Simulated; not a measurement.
# AlH4 (doublet): from Hartree-Fock to the top rungs at scale of all distances = 1.285, 6-31G, part 2 of 2

Gaussian basis; 6-31G, core rule «outside noble gas», up to 5 orbitals frozen. Earlier steps stand in the parts before.

## Step 13: CASSCF and NEVPT2, 3 electrons in 3 orbitals

The input, in.yaml:

```yaml
crystal:
  periodic: [false, false, false]
  atoms:
    - {symbol: Al, position_ang: [-0.076929, 0.000188, -0.170607]}
    - {symbol: H, position_ang: [0.576608, 0.002315, 2.551717]}
    - {symbol: H, position_ang: [-0.407429, -0.011445, 2.513960]}
    - {symbol: H, position_ang: [0.942292, 1.777553, -0.242604]}
    - {symbol: H, position_ang: [0.947832, -1.773466, -0.256088]}
basis:
  gaussian: {orbitals: 6-31G}
magnetization: {spin_polarized: false, initial_magnetization: 1}
correlation: {method: sc_nevpt2, electrons: outside_noble_gas, active_space: {window: {electrons: 3, orbitals: 3}}}
```

Run with:

```console
dft run in.yaml --threads 1 --pin off --events-out ev --progress --plain --max-ram 2393MiB
```

The program printed (excerpt; [...] marks lines left out):

```text
Functional definition: HF
  name "HF"
  cite "Fock, Z. Phys. 61, 126 (1930) doi:10.1007/BF01340294"
  parent pbe
[...]
266 factors; integrals over basis functions are off by at most 9.2e-4 eV
[...]
mean field -6640.43227107 eV, -244.0313849153 hartree, gradient 4.1e-6 eV, S^2 0.750000; 0 other end points of the search recorded, 0 dependent functions left out
reference -6640.43227107 eV, -244.0313849153 hartree; 9, 8 occupied and 12, 13 virtual orbitals, 266 factors
state -6641.18079131 eV, -244.0588925268 hartree
state -6641.18079131 eV, -244.0588925268 hartree; corrected -6642.28039087 eV, -244.0993020649 hartree
state -6641.05754959 eV, -244.0543634768 hartree
state -6641.05754959 eV, -244.0543634768 hartree; corrected -6642.25647588 eV, -244.0984232053 hartree
state -6641.18079131 eV, -244.0588925268 hartree; corrected -6642.28039087 eV, -244.0993020649 hartree
[...]
Total energy: -6642.28039087 eV, -244.0993020649 hartree
```

Wall time 0.24 s (1 thread of Arm Neoverse V2, shared host).

From the report: 9 determinants; active occupations 1.95, 1.00, 0.05.

## Step 14: CASSCF and MRCISD+Q, 7 electrons in 8 orbitals

Changes to in.yaml since step 13:

```diff
@@ -11,2 +11,2 @@
 magnetization: {spin_polarized: false, initial_magnetization: 1}
-correlation: {method: sc_nevpt2, electrons: outside_noble_gas, active_space: {window: {electrons: 3, orbitals: 3}}}
+correlation: {method: fic_mrcisd_q, electrons: outside_noble_gas, active_space: {window: {electrons: 7, orbitals: 8}, shells: [{species: Al, l: s, shell: 3}, {species: Al, l: p, shell: 3}, {species: H, l: s, shell: 1}]}}
```

Launched as before.

The program printed (excerpt; [...] marks lines left out):

```text
Functional definition: HF
  name "HF"
  cite "Fock, Z. Phys. 61, 126 (1930) doi:10.1007/BF01340294"
  parent pbe
[...]
461 factors; integrals over basis functions are off by at most 5.1e-8 eV
[...]
mean field -6640.43231750 eV, -244.0313866215 hartree, gradient 4.2e-6 eV, S^2 0.750000; 0 other end points of the search recorded, 0 dependent functions left out
reference -6640.43231750 eV, -244.0313866215 hartree; 9, 8 occupied and 12, 13 virtual orbitals, 461 factors
state -6642.64340062 eV, -244.1126424273 hartree
contracted CI cycle   1: correlation 0.00000000 eV, 0.0000000000 hartree, residual 3.85e0 eV
contracted CI cycle   2: correlation -0.34764753 eV, -0.0127758110 hartree, residual 1.01e0 eV
contracted CI cycle   3: correlation -0.36807896 eV, -0.0135266522 hartree, residual 2.46e-1 eV
contracted CI cycle   4: correlation -0.36914483 eV, -0.0135658224 hartree, residual 5.92e-2 eV
contracted CI cycle   5: correlation -0.36922448 eV, -0.0135687492 hartree, residual 1.36e-2 eV
contracted CI cycle   6: correlation -0.36922864 eV, -0.0135689023 hartree, residual 3.20e-3 eV
contracted CI cycle   7: correlation -0.36922888 eV, -0.0135689110 hartree, residual 8.29e-4 eV
state -6642.64340062 eV, -244.1126424273 hartree; corrected -6643.01710053 eV, -244.1263756457 hartree
Total energy: -6643.01710053 eV, -244.1263756457 hartree
Checks for a lower state left out: starts, orbital_swaps
```

Wall time 2.4 s (1 thread of Arm Neoverse V2, shared host); peak memory 0.26 GiB.

From the report: 3,920 determinants; active occupations 1.95, 1.94, 1.92, 1.00, 0.07, 0.05, 0.05, 0.02.

## Step 15: CASSCF and NEVPT2, 7 electrons in 8 orbitals

Changes to in.yaml since step 14:

```diff
@@ -11,2 +11,2 @@
 magnetization: {spin_polarized: false, initial_magnetization: 1}
-correlation: {method: fic_mrcisd_q, electrons: outside_noble_gas, active_space: {window: {electrons: 7, orbitals: 8}, shells: [{species: Al, l: s, shell: 3}, {species: Al, l: p, shell: 3}, {species: H, l: s, shell: 1}]}}
+correlation: {method: sc_nevpt2, electrons: outside_noble_gas, active_space: {window: {electrons: 7, orbitals: 8}, shells: [{species: Al, l: s, shell: 3}, {species: Al, l: p, shell: 3}, {species: H, l: s, shell: 1}]}}
```

Launched as before.

The program printed:

```text
Functional definition: HF
  name "HF"
  cite "Fock, Z. Phys. 61, 126 (1930) doi:10.1007/BF01340294"
  parent pbe
  exchange = exact_x
  correlation = 0
461 factors; integrals over basis functions are off by at most 5.1e-8 eV
mean field evaluation 1: about -6639.7773 eV, gradient 6.8e0 eV
mean field evaluation 2: about -6639.7771 eV, gradient 6.8e0 eV
mean field evaluation 4: about -6640.3944 eV, gradient 9.4e-1 eV
mean field evaluation 8: about -6640.4323 eV, gradient 3.7e-2 eV
mean field -6640.43231750 eV, -244.0313866215 hartree, gradient 4.2e-6 eV, S^2 0.750000; 0 other end points of the search recorded, 0 dependent functions left out
reference -6640.43231750 eV, -244.0313866215 hartree; 9, 8 occupied and 12, 13 virtual orbitals, 461 factors
state -6642.64340062 eV, -244.1126424273 hartree
state -6642.64340062 eV, -244.1126424273 hartree; corrected -6642.89598598 eV, -244.1219247681 hartree
Total energy: -6642.89598598 eV, -244.1219247681 hartree
Checks for a lower state left out: starts, orbital_swaps
```

Run time: 1.6 s. Hardware: 1 thread of Arm Neoverse V2, shared host.

From the report: 3,920 determinants; active occupations 1.95, 1.94, 1.92, 1.00, 0.07, 0.05, 0.05, 0.02.

## Step 16: Full CI

Changes to in.yaml since step 15:

```diff
@@ -11,2 +11,2 @@
 magnetization: {spin_polarized: false, initial_magnetization: 1}
-correlation: {method: sc_nevpt2, electrons: outside_noble_gas, active_space: {window: {electrons: 7, orbitals: 8}, shells: [{species: Al, l: s, shell: 3}, {species: Al, l: p, shell: 3}, {species: H, l: s, shell: 1}]}}
+correlation: {method: fci, electrons: outside_noble_gas}
```

Launched as before.

The program printed:

```text
Functional definition: HF
  name "HF"
  cite "Fock, Z. Phys. 61, 126 (1930) doi:10.1007/BF01340294"
  parent pbe
  exchange = exact_x
  correlation = 0
461 factors; integrals over basis functions are off by at most 5.1e-8 eV
mean field evaluation 1: about -6639.7773 eV, gradient 6.8e0 eV
mean field evaluation 2: about -6639.7771 eV, gradient 6.8e0 eV
mean field evaluation 4: about -6640.3944 eV, gradient 9.4e-1 eV
mean field evaluation 8: about -6640.4323 eV, gradient 3.7e-2 eV
mean field -6640.43231750 eV, -244.0313866215 hartree, gradient 4.2e-6 eV, S^2 0.750000; 0 other end points of the search recorded, 0 dependent functions left out
mean field evaluation 16: about -6640.5083 eV, gradient 9.5e-1 eV
5 core orbitals not correlated: weight in the atoms' cores, before any rotation towards them, 1.000 or more for the frozen orbitals, at most 0.000 for the correlated occupied ones
reference -6640.43231750 eV, -244.0313866215 hartree; 4, 3 occupied and 12, 13 virtual orbitals, 461 factors
state -6643.02379361 eV, -244.1266216120 hartree
Total energy: -6643.02379361 eV, -244.1266216120 hartree
```

It took 6 s on 1 thread of Arm Neoverse V2, shared host.

From the report: 1,019,200 determinants, symmetry A.

## Step 17: Natural occupations

Natural occupations of the FCI state about the gap (report; correlated orbitals 1 to 10): 1.949, 1.935, 1.909, 0.998, 0.074, 0.050, 0.048, 0.020, 0.004, 0.004. The count of effectively unpaired electrons, Σ n²(2 − n)², is 1.10; a single determinant of this spin has 1.

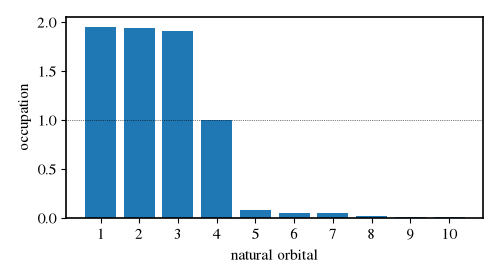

Natural occupations of the FCI state.

## Step 18: All levels against the top one

The yardstick is full CI for this spin, exact in this basis with these frozen cores. Rows without a time come out of other runs: HF, MP2 and CCSD of CCSD(T), CCSDT of CCSDT(Q), CASSCF and MRCISD of the multireference runs.

Differences are taken before rounding.

```tsv
method	energy from the lowest RHF (meV)	from FCI (meV)	time
RHF	0.0	+2591.5	
UHF	-107.0	+2484.5	
RMP2	-1602.5	+989.0	
UMP2	-1600.9	+990.6	
CISD	-2381.6	+209.9	0.33 s
RCCSD	-2530.4	+61.1	
UCCSD	-2535.0	+56.5	
RCCSD(T)	-2568.3	+23.2	0.27 s
UCCSD(T)	-2567.5	+24.0	0.36 s
BCCD(T)	-2568.2	+23.4	0.33 s
RCCSDT	-2590.4	+1.1	
UCCSDT	-2590.4	+1.1	
CISDTQ	-2584.9	+6.7	1.6 s
RCCSDT(Q)	-2591.2	+0.4	0.81 s
UCCSDT(Q)	-2591.4	+0.1	1.1 s
RCCSDTQ	-2591.5	0.0	8.5 s
UCCSDTQ	-2591.7	-0.2	9.5 s
CASSCF pair	-748.5	+1843.0	
NEVPT2 pair	-1848.1	+743.4	0.24 s
CASSCF valence	-2211.1	+380.4	
NEVPT2 valence	-2463.7	+127.8	1.6 s
MRCISD valence	-2580.4	+11.2	
MRCISD+Q valence	-2584.8	+6.7	2.4 s
FCI	-2591.5	0	6 s
```

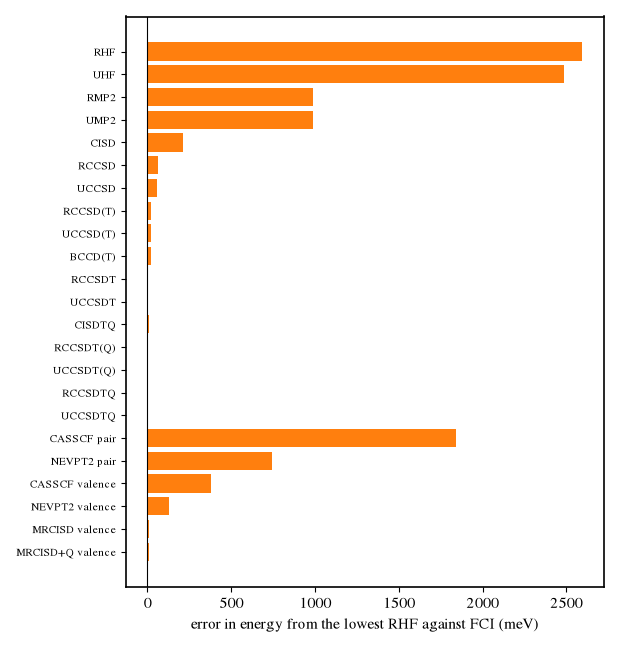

Deviations from FCI, method by method.

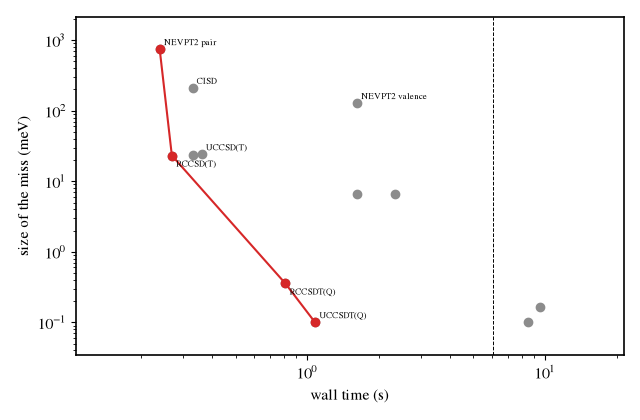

Miss against cost. Red marks the levels that no quicker level drawn beats (of those quicker than the yardstick), and the dashed line is the time of FCI. Only those levels and the largest misses are named. Misses under 0.1 meV are drawn at that value. Times are from a shared host. Runs this short are mostly start-up, so their order is noise.

Not comparable, so not listed: CASSCF and MRCISD+Q, 3 electrons in 3 orbitals (they don't share determinant, frozen orbitals or solution with the rows shown, or repeat one).

## Step 19: Results

What follows sums up all 2 parts.

```
                         quantity                                                                                                                          value
         FCI below the RHF energy                                                                                                                     -2.5915 eV
                    RMP2 from FCI                                                                                                                     +989.0 meV
                    UMP2 from FCI                                                                                                                     +990.6 meV
                   RCCSD from FCI                                                                                                                      +61.1 meV
                RCCSD(T) from FCI                                                                                                                      +23.2 meV
                UCCSD(T) from FCI                                                                                                                      +24.0 meV
               RCCSDT(Q) from FCI                                                                                                                       +0.4 meV
               UCCSDT(Q) from FCI                                                                                                                       +0.1 meV
             NEVPT2 pair from FCI                                                                                                                     +743.4 meV
          NEVPT2 valence from FCI                                                                                                                     +127.8 meV
        MRCISD+Q valence from FCI                                                                                                                       +6.7 meV
levels within 1 kcal/mol (43 meV)  RCCSD(T), UCCSD(T), BCCD(T), RCCSDT, UCCSDT, CISDTQ, RCCSDT(Q), UCCSDT(Q), RCCSDTQ, UCCSDTQ, MRCISD valence, MRCISD+Q valence
                    T1 diagnostic                                                                                                                          0.030
   effectively unpaired electrons                                                                                                                           1.10
```

In words: RCCSD(T) lands +23.2 meV from the yardstick (0.9 % of the correlation energy). One determinant dominates. Of the multireference levels listed MRCISD+Q valence comes nearest in total energy (+6.7 meV), which doesn't show that its space is the better one. These misses are within one basis, not against nature; the frozen cores of restricted and unrestricted runs differ, which can shift their rows.
